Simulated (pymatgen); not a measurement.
# PrS with part of its Pr replaced by Nd

PrS in the cubic space group Fm3̄m, a = 5.733 Å. Kinematic patterns for neutrons of 1.5402 Å, with 40 % of the Pr atoms replaced at random by Nd. Each pattern is scaled to its strongest line.

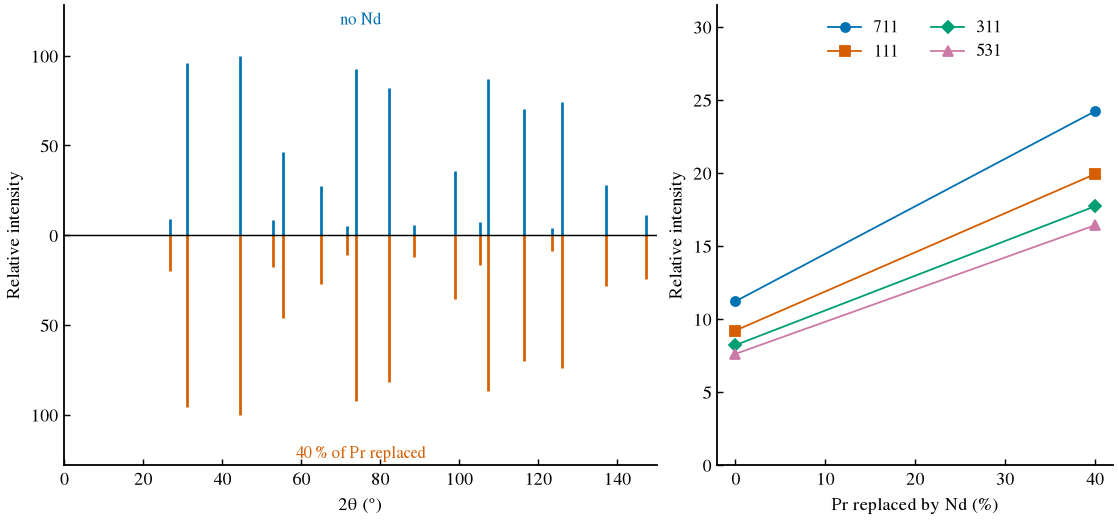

(711) at 147.18° changes most, from 11 % of the strongest line to 24 %. The cell was kept fixed, so the lines stay where they are; in a real solid solution the lattice constants would change too and shift them.

Unless a measurement is named, the values are calculated.

Wall times of the underlying runs (pymatgen, neutron powder pattern, PrS): 2 runs, 2.5 to 2.6 s each, on 1 thread of Arm Neoverse N1, shared host.
